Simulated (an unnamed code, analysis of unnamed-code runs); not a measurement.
# A defect in a sheet: Br_S (site 1) in monolayer NbS2Br2, part 3 of 3

We look for the structure, spin, formation energy and gap states of neutral Br_S (site 1) in monolayer NbS2Br2. Model: a cell of 40 host atoms with 1 S taken out and 1 Br put in.

unnamed code; plane-wave PAW DFT, PBE, LDA and PBEsol; supercells relaxed in a periodic cell with vacuum, the primitive cell and the final single points with the Coulomb interaction cut along the normal.

So far. Step 4 (Band edges against the vacuum level): The band edges were searched for over the zone, on the density of this mesh. The valence top lies 5.61 eV and the conduction bottom 4.04 eV below the vacuum level: a gap of 1.57 eV. Step 5 (Relaxing the neutral defect): With the common shift of the atoms taken out, the largest displacement is 0.36 Å, and the sheet with its defect is 0.02 Å thicker than the perfect one.

## (6) Energies and states on the vacuum scale

Level of this step: plane-wave PAW DFT, PBE, Coulomb cut-off along the normal; single point of a defect in a monolayer on the structure relaxed with PBE (unnamed code).

Single points with the cut-off give energies without the images along the normal, and levels against the vacuum; the images in the plane remain.

The cell differs from the one that the last finished run ended in (c 18.000 → 35.000 Å).

Input file q0_M1.point.pbe/input.yaml:

```yaml
crystal:
  lattice:
    - [13.26924358, 0.03893901, 0.0]
    - [-6.5131459, 11.56079366, 0.0]
    - [0.0, 0.0, 35.0]
  atoms:
    - { symbol: Nb, position: [0.00030374, 0.00017738, 0.50044897] }
    - { symbol: Nb, position: [0.1251175, 0.37466702, 0.50019172] }
[... 2 atom lines left out ...]
    - { symbol: Br, position: [0.40044074, 0.27452265, 0.4758761] }
[... 2 atom lines left out ...]
    - { symbol: Br, position: [0.30438793, 0.38791189, 0.5444517] }
[... 13 atom lines left out ...]
    - { symbol: Nb, position: [0.62402628, 0.37222321, 0.49873832] }
[... 3 atom lines left out ...]
    - { symbol: S, position: [0.57612309, 0.45023802, 0.44165761] }
    - { symbol: Br, position: [0.51381446, 0.17846223, 0.54444567] }
[... 3 atom lines left out ...]
    - { symbol: Nb, position: [0.49812127, 0.4981118, 0.49873796] }
[... 8 atom lines left out ...]
    - { symbol: Br, position: [0.82070692, 0.99060577, 0.45614586] }
  periodic: [true, true, false]
basis:
  ecutwfc: 420
  xc_grid: 2
hamiltonian:
  xc: pbe
kpoints:
  mp_grid: { grid: [1, 1, 1] }
magnetization:
  spin_polarized: true
  initial_magnetization: 1
  spin_locking: { lock_magnetization: hard }
scf:
  occupations: { method: fixed }
  max_iter: 60
output:
  forces: true
  eigenvalues: true
  eigenstates: { localisation: true }
  populations: true
  band_densities: [{ bands: [v1, v1] }, { bands: [c1, c1] }]
  write_density: true
  write_potential: true
  volumetric_format: npy
checkpoint:
  write: "../q0_M1.point.pbe.run"
  compress: false
  write_wavefunctions: false
  write_every: 100000
```

The run is started by

```sh
> dft run input.yaml --threads 4 --pin off --max-ram 10362MiB --backend cpu --events-out ev --progress --plain --runs-dir out
```

Numbers of over 12 decimals in the logs are rounded to 6 here.

The program printed:

```text
[...]
Crystal: 40 atoms, lattice volume = 5377.981 Å³
Basis set: ecut = 420 eV, 105125 PW (Γ), exchange–correlation on 180×180×480 points (8 copies of the dense FFT grid, shifted against one another)
Bands: 197, of which v1, the nominal top of the filled ones, is band 157 counted from 1 (156 counted from 0)
Symmetry: 1 space group operations
[...]
k-points: 1
[...]
Starting moments: Σ|m| = 1 μB on 40 of 40 sites
[...]
SCF iter   1: F=—  HF=-97310.322999 eV  |F-HF|=—  |Δ(HF+E_count)|=         —  Δρ=1.26e-2 (↑1.21e-2 ↓1.26e-2)  dr2=5.77e1  dr2_m=9.40e-2  M=1.000 μB ∫|m|=1.019 μB  β_m=0.30  ethr=3.10e-3  ⟨swp⟩=8.0  Hψ=1880  notcnv=0  defer=74
[...]
SCF iter  20: F=-97297.124760 eV  HF=-97297.124760 eV  |F-HF|=2.14e-9  |Δ(HF+E_count)|=   3.14e-9  Δρ=1.16e-7 (↑1.16e-7 ↓8.91e-8)  dr2=2.73e-9  dr2_m=3.10e-10  M=1.000 μB ∫|m|=1.148 μB  ethr=1.00e-12  ⟨swp⟩=8.5  Hψ=2385  notcnv=0
SCF 1 converged in 20 iterations: F = -97297.124760 eV  dr2 = 2.73e-9
[...]
SCF converged after 20 iterations
[...]
Magnetization: 1.0000 μB (157.0000 up, 156.0000 down)
Absolute magnetization: 1.1467 μB (∫|ρ↑−ρ↓|, with the PAW one-centre terms)
[...]
Per-site moments (μB) at R_I (Å): [(0.000432906, 1.026041), (0.000391292, 1.025886), (0.00395779, 0.839427), [... 37 left out ...]
Free energy (F): -97297.124760 eV
[...]
Internal energy: -97297.124760 eV  (E = F + TS)
E sigma→0 (E₀):  -97297.124760 eV
Fermi energy:    -5.612812 (↑ -5.612812, ↓ -5.641060) eV
[...]
--- Forces (eV/Å), atoms counted from 1 ---
  atom   1  Nb    -0.00191391     0.00080812    -0.00235940
  atom   2  Nb    -0.00148294     0.00281370     0.00128077
  atom   3  S      0.00308738     0.00470891    -0.00118100
  [... 1 atom left out ...]
  atom   5  Br    -0.00441447    -0.00680526    -0.00298248
  [... 2 atoms left out ...]
  atom   8  Br     0.00028689    -0.00090939    -0.00144750
  [... 1 atom left out ...]
  atom  10  Br     0.00105811    -0.00024337     0.00151904
  [... 11 atoms left out ...]
  atom  22  Nb    -0.01421917     0.00903731    -0.00546260
  [... 1 atom left out ...]
  atom  24  S      0.00047315     0.00161800     0.00423799
  [... 1 atom left out ...]
  atom  26  S      0.00091658    -0.00166033     0.00344775
  atom  27  Br    -0.00048442     0.00051511    -0.00107248
  [... 1 atom left out ...]
  atom  29  Br    -0.00026007    -0.00022559     0.00166480
  [... 1 atom left out ...]
  atom  31  Nb     0.01474206    -0.00704841    -0.00210800
  [... 9 atoms left out ...]
  max |Σ_I F_I| component: 9.27e-6 eV/Å
--- Band table (eV) ---
[...]
--- Löwdin populations: 40 sites ---
  site symbol       q [e]    m [muB]
     0     Nb     12.5500     0.0002
     1     Nb     12.5546     0.0004
     2      S      5.8991     0.0060
  [... 1 atom left out ...]
     4     Br      6.9428     0.2368
  [... 2 atoms left out ...]
     7     Br      7.1780    -0.0008
  [... 1 atom left out ...]
     9     Br      7.1750     0.0015
  [... 11 atoms left out ...]
    21     Nb     12.5231    -0.0007
  [... 1 atom left out ...]
    23      S      5.8831     0.0114
  [... 1 atom left out ...]
    25      S      6.0620     0.5913
    26     Br      7.1780    -0.0008
  [... 1 atom left out ...]
    28     Br      7.1750     0.0015
  [... 1 atom left out ...]
    30     Nb     12.5231    -0.0007
  [... 9 atoms left out ...]
  spilling = 0.007500 (of n_electrons = 313.000000)
--- Band densities, each state counted as filled ---
  window                                       electrons  max residual (eV)  cut levels
  bands: [v1, v1]                    1.000000 + 1.000000             4.6e-4           0
  bands: [c1, c1]                    1.000000 + 1.000000             2.4e-4           0
```

It took 2.7 min on 4 threads of Arm Neoverse V1, shared host; peak memory 6.5 GiB.

With the cut-off the largest force on the relaxed structure is 0.018 eV/Å, so the structure stays at rest.

States next to the filling edge at the first k-point, on the run's own zero (eigenstates.tsv). The participation number counts the atoms that a state is spread over, of 40; bands count from 0.

| spin | band | energy (eV) | occupation | participation | largest share on | share |
| --- | --- | --- | --- | --- | --- | --- |
| down | 150 | -6.560 | 1.00 | 15.5 | S3 | 0.13 |
| down | 151 | -6.473 | 1.00 | 25.5 | S25 | 0.07 |
| down | 152 | -5.775 | 1.00 | 17.7 | Nb2 | 0.09 |
| down | 153 | -5.679 | 1.00 | 10.8 | Nb1 | 0.17 |
| down | 154 | -5.662 | 1.00 | 11.2 | Nb2 | 0.15 |
| down | 155 | -5.641 | 1.00 | 18.8 | Nb22 | 0.09 |
| down | 156 | -5.078 | 0.00 | 4.1 | S26 | 0.44 |
| down | 157 | -3.968 | 0.00 | 24.4 | Nb1 | 0.07 |
| down | 158 | -3.728 | 0.00 | 9.6 | Nb22 | 0.20 |
| down | 159 | -3.725 | 0.00 | 18.7 | S24 | 0.12 |
| down | 160 | -3.669 | 0.00 | 14.9 | Nb31 | 0.13 |
| up | 151 | -6.484 | 1.00 | 25.0 | S25 | 0.07 |
| up | 152 | -5.898 | 1.00 | 6.3 | S26 | 0.30 |
| up | 153 | -5.738 | 1.00 | 16.1 | Nb2 | 0.11 |
| up | 154 | -5.685 | 1.00 | 12.4 | Nb1 | 0.17 |
| up | 155 | -5.666 | 1.00 | 11.2 | Nb21 | 0.15 |
| up | 156 | -5.613 | 1.00 | 14.0 | Nb22 | 0.15 |
| up | 157 | -4.018 | 0.00 | 25.2 | Nb2 | 0.06 |
| up | 158 | -3.733 | 0.00 | 18.6 | S24 | 0.12 |
| up | 159 | -3.729 | 0.00 | 9.5 | Nb22 | 0.21 |
| up | 160 | -3.690 | 0.00 | 17.0 | Nb31 | 0.11 |
| up | 161 | -3.677 | 0.00 | 14.5 | Nb22 | 0.13 |

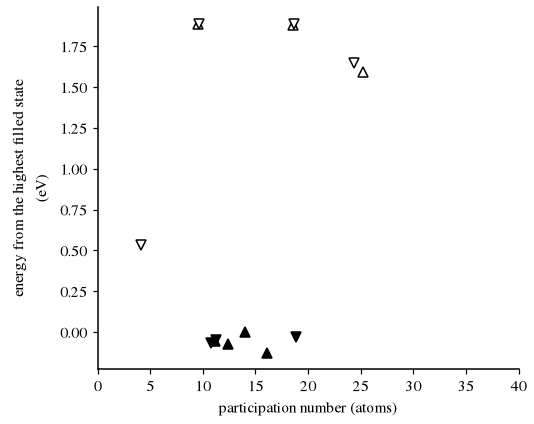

States next to the filling edge at the first k-point: energy against spread. Filled marks are occupied, open marks empty; triangles up and down are the spins.

Under PBE at the zone centre alone, the highest filled state is spin up, spread over 14 of 40 atoms, and the lowest empty one, 0.53 eV above it, is spin down, spread over 4 of 40 atoms.

Löwdin populations of the atoms near the centre, and their excess over far atoms of the same element, which can also hold differences between inequivalent host sites (the log counts sites from 0):

| atom | distance from the centre (Å) | electrons | excess |
| --- | --- | --- | --- |
| Br5 | 0.36 | 6.943 | -0.238 |
| S26 | 2.32 | 6.062 | 0.167 |
| Nb31 | 2.45 | 12.523 | -0.032 |
| Nb22 | 2.45 | 12.523 | -0.032 |
| Br8 | 3.41 | 7.178 | -0.002 |
| Br27 | 3.42 | 7.178 | -0.002 |
| S24 | 3.42 | 5.883 | -0.012 |
| Br10 | 3.51 | 7.175 | -0.006 |

The largest moments in the atoms' spheres: S26 0.40, Br5 0.18, Br39 0.03, Br30 0.03, S14 0.01, Nb32 0.01 μB.

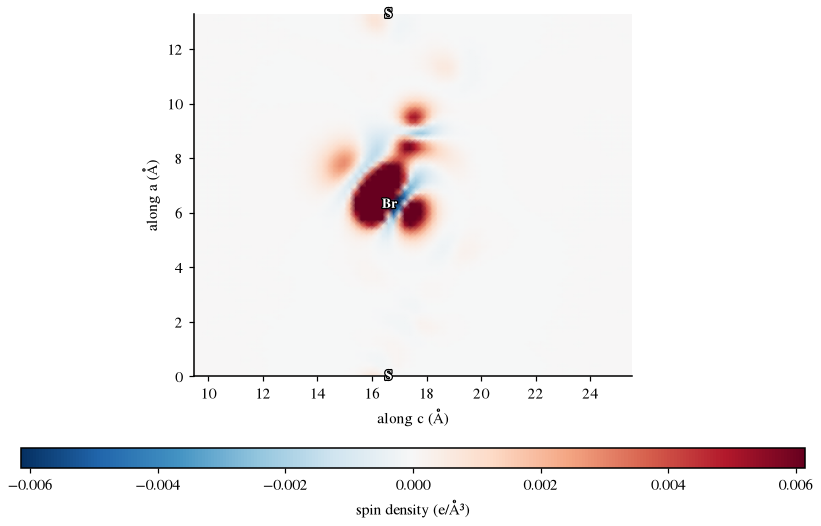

Spin density in the ca plane at fractional y = 0.301, through the centre, with atoms of Br and S within 0.45 Å of it. The far vacuum is left out of the map.

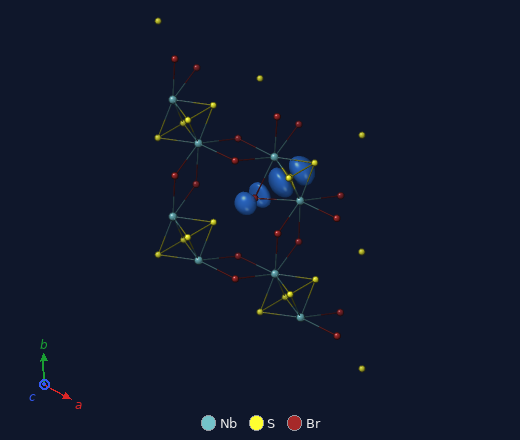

Surface of spin density = 0.036 e/Å³, which holds about 50 % of the integral of its size. Bonds to atoms that aren't drawn are left out.

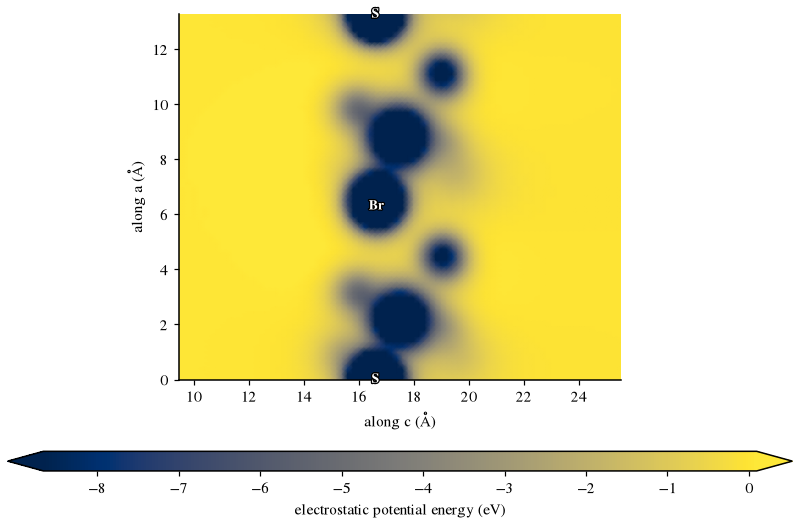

Electrostatic potential energy in the ca plane at fractional y = 0.301, through the centre, with atoms of Br and S within 0.45 Å of it. With pseudopotentials it is smooth inside the atoms' cores, unlike the true potential. The far vacuum is left out of the map.

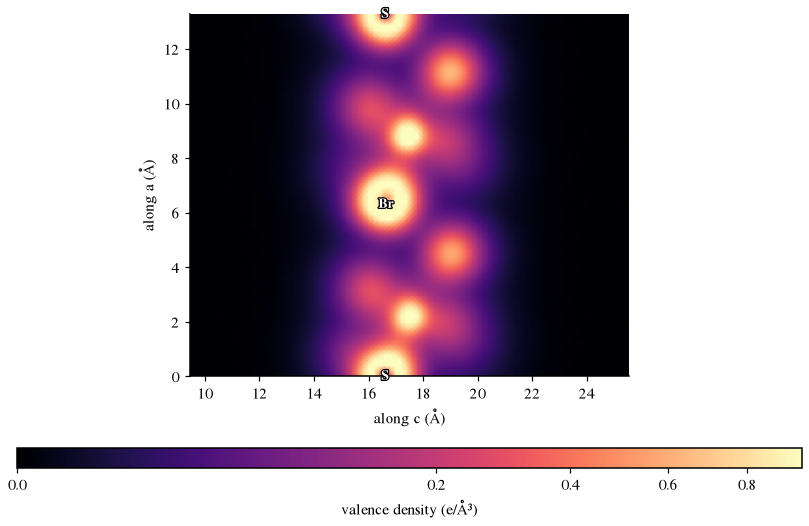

Valence density in the ca plane at fractional y = 0.301, through the centre, with atoms of Br and S within 0.45 Å of it. It is the smooth field of the valence electrons, not physical close to the nuclei. The colour scale is stretched toward low values. The far vacuum is left out of the map.

Formation energy from total energies, with S (S12 rings, Pnnm; not the stable S8 form) and Br (solid Br2 (Cmce)) as references:

| total moment (μB) | formation energy (eV) |
| --- | --- |
| 1 | 1.20 |

Levels in the gap that spread over about a quarter of the atoms at most (wider ones, and those within about 0.1 eV of an edge, are left out):

| spin | occupation | above the perfect sheet's valence top (eV) | atoms it spreads over |
| --- | --- | --- | --- |
| down | 0.00 | 0.53 | 4.1 |

## (7) The same structures under LDA

LDA on the structures relaxed with PBE shows how much of the energy belongs to the functional at a fixed structure; lattice and atoms are not at rest under it.

q0_M1.point.lda/input.yaml, as its differences from q0_M1.point.pbe/input.yaml of step 6:

```diff
@@ -26,3 +26,3 @@
 hamiltonian:
-  xc: pbe
+  xc: lda
 kpoints:
@@ -39,10 +39,4 @@
   eigenvalues: true
-  eigenstates: { localisation: true }
-  populations: true
-  band_densities: [{ bands: [v1, v1] }, { bands: [c1, c1] }]
-  write_density: true
-  write_potential: true
-  volumetric_format: npy
 checkpoint:
-  write: "../q0_M1.point.pbe.run"
+  write: "../q0_M1.point.lda.run"
   compress: false
```

The program printed:

```text
[...]
Crystal: 40 atoms, lattice volume = 5377.981 Å³
Basis set: ecut = 420 eV, 105125 PW (Γ), exchange–correlation on 180×180×480 points (8 copies of the dense FFT grid, shifted against one another)
Bands: 197, of which v1, the nominal top of the filled ones, is band 157 counted from 1 (156 counted from 0)
Symmetry: 1 space group operations
[...]
k-points: 1
[...]
Starting moments: Σ|m| = 1 μB on 40 of 40 sites
[...]
SCF iter   1: F=—  HF=-94426.122512 eV  |F-HF|=—  |Δ(HF+E_count)|=         —  Δρ=1.25e-2 (↑1.20e-2 ↓1.25e-2)  dr2=5.46e1  dr2_m=9.15e-2  M=1.000 μB ∫|m|=1.017 μB  β_m=0.30  ethr=3.10e-3  ⟨swp⟩=7.0  Hψ=1752  notcnv=0  defer=76
[...]
--- Forces (eV/Å), atoms counted from 1 ---
  atom   1  Nb     0.10690658    -0.06703196    -0.00185874
  atom   2  Nb    -0.11691526     0.07470610     0.00408932
  atom   3  S     -0.18338781    -0.31547751    -0.17595760
  [... 1 atom left out ...]
  atom   5  Br     0.12676892     0.21837194     0.22328195
  [... 2 atoms left out ...]
  atom   8  Br    -0.01354873     0.12163823    -0.44197582
  [... 1 atom left out ...]
  atom  10  Br     0.01583815    -0.13204259     0.44187395
  [... 11 atoms left out ...]
  atom  22  Nb    -0.11614403     0.09027927    -0.02626102
  [... 1 atom left out ...]
  atom  24  S      0.03974283     0.06906035    -0.61463962
  [... 1 atom left out ...]
  atom  26  S     -0.00228145    -0.00690993     0.65931197
  atom  27  Br     0.11291456     0.04889799    -0.44159920
  [... 1 atom left out ...]
  atom  29  Br    -0.12214111    -0.05228619     0.44207416
  [... 1 atom left out ...]
  atom  31  Nb     0.13580230    -0.05563308    -0.02305592
  [... 9 atoms left out ...]
  max |Σ_I F_I| component: 6.96e-5 eV/Å
--- Band table (eV) ---
[...]
[key lines of the parts left out:]
SCF converged after 19 iterations
Magnetization: 1.0000 μB (157.0000 up, 156.0000 down)
Free energy (F): -94412.400004 eV
Fermi energy:    -5.802398 (↑ -5.802398, ↓ -5.861156) eV
```

The job ended after 1.7 min (4 threads; peak memory 5.9 GiB; 6.8 min of CPU time).

Formation energy from total energies, with S (S12 rings, Pnnm; not the stable S8 form) and Br (solid Br2 (Cmce)) as references:

| total moment (μB) | formation energy (eV) |
| --- | --- |
| 1 | 1.10 |

Against PBE the formation energy goes from 1.20 to 1.10 eV.

## (8) The same structures under PBEsol

PBEsol on the structures relaxed with PBE shows how much of the energy belongs to the functional at a fixed structure; lattice and atoms are not at rest under it.

q0_M1.point.pbesol/input.yaml, as its differences from q0_M1.point.lda/input.yaml of step 7:

```diff
@@ -26,3 +26,3 @@
 hamiltonian:
-  xc: lda
+  xc: pbesol
 kpoints:
@@ -40,3 +40,3 @@
 checkpoint:
-  write: "../q0_M1.point.lda.run"
+  write: "../q0_M1.point.pbesol.run"
   compress: false
```

The program printed:

```text
[...]
Crystal: 40 atoms, lattice volume = 5377.981 Å³
Basis set: ecut = 420 eV, 105125 PW (Γ), exchange–correlation on 180×180×480 points (8 copies of the dense FFT grid, shifted against one another)
Bands: 197, of which v1, the nominal top of the filled ones, is band 157 counted from 1 (156 counted from 0)
Symmetry: 1 space group operations
[...]
k-points: 1
[...]
Starting moments: Σ|m| = 1 μB on 40 of 40 sites
[...]
SCF iter   1: F=—  HF=-95805.100916 eV  |F-HF|=—  |Δ(HF+E_count)|=         —  Δρ=1.24e-2 (↑1.19e-2 ↓1.24e-2)  dr2=5.37e1  dr2_m=9.03e-2  M=1.000 μB ∫|m|=1.018 μB  β_m=0.30  ethr=3.10e-3  ⟨swp⟩=7.0  Hψ=1752  notcnv=0  defer=76
[...]
--- Forces (eV/Å), atoms counted from 1 ---
  atom   1  Nb     0.07421595    -0.04615096    -0.00288274
  atom   2  Nb    -0.07887328     0.05135423     0.00266592
  atom   3  S     -0.11375848    -0.19592816    -0.12407747
  [... 1 atom left out ...]
  atom   5  Br     0.10182805     0.17557926     0.12963282
  [... 2 atoms left out ...]
  atom   8  Br    -0.01023912     0.07975260    -0.28037316
  [... 1 atom left out ...]
  atom  10  Br     0.01026369    -0.08727595     0.27796094
  [... 11 atoms left out ...]
  atom  22  Nb    -0.08571231     0.06044397    -0.00072848
  [... 1 atom left out ...]
  atom  24  S      0.01867882     0.03289313    -0.37257942
  [... 1 atom left out ...]
  atom  26  S     -0.01321591    -0.02579337     0.40065970
  atom  27  Br     0.07485478     0.03113199    -0.27999619
  [... 1 atom left out ...]
  atom  29  Br    -0.08046628    -0.03507954     0.27814072
  [... 1 atom left out ...]
  atom  31  Nb     0.09479408    -0.04387024     0.00256925
  [... 9 atoms left out ...]
  max |Σ_I F_I| component: 7.24e-6 eV/Å
--- Band table (eV) ---
[...]
[key lines of the parts left out:]
SCF converged after 20 iterations
Magnetization: 1.0000 μB (157.0000 up, 156.0000 down)
Free energy (F): -95791.954149 eV
Fermi energy:    -5.626073 (↑ -5.626073, ↓ -5.662811) eV
```

Elapsed: 2 min, on 4 threads; peak memory 6.4 GiB; 7.7 min of CPU time.

Formation energy from total energies, with S (S12 rings, Pnnm; not the stable S8 form) and Br (solid Br2 (Cmce)) as references:

| total moment (μB) | formation energy (eV) |
| --- | --- |
| 1 | 1.13 |

Against PBE the formation energy goes from 1.20 to 1.13 eV.

## (9) Results

- valence top of the perfect sheet below vacuum: 5.61 eV
- gap of the perfect sheet (PBE): 1.57 eV
- largest displacement, common shift taken out: 0.36 Å
- atoms nearest to the centre: Br 0.36, S 2.32, Nb 2.45, Nb 2.45, Br 3.41, Br 3.42, S 3.42 Å
- formation energy, elements as references (PBE): 1.20 eV
- formation energy, elements as references (LDA): 1.10 eV
- formation energy, elements as references (PBEsol): 1.13 eV
- moment of the lowest state among those obtained: 1 μB
- levels over 0.1 eV inside the gap, on about a quarter of the atoms or fewer: 1

**Reading.** Under PBE the neutral defect costs 1.20 eV against the perfect sheet and the elements' reference phases, with the moment held at 1 μB, the only one obtained. 1 localised Kohn–Sham level lies inside the gap, counting those on about a quarter of the atoms or fewer and clear of the band edges; the lowest empty one is 1.04 eV below the conduction bottom. Across PBE, LDA and PBEsol the formation energy spans 0.10 eV on one structure. What this leaves open: the images lie 13.3 Å apart in the plane; semilocal functionals make the gap too small and spread bound carriers; Kohn–Sham levels are not transition levels, and excitons, strong in sheets, are left out; a free-standing sheet, no substrate.

[Logs are printed without paths, hosts, clocks, repeated set-up lines and the standing remarks that a program may print on its own settings, such as how far it seeks lower states.]

[Hosts, paths, dates, database ids (printed as entryN), source tags and the programs' standing remarks are cut or masked in the printed files.]

[Maps of the electrostatic potential energy from the unnamed code leave out the sawtooth potential of an applied field or a dipole correction, so their vacuum need not be flat.]
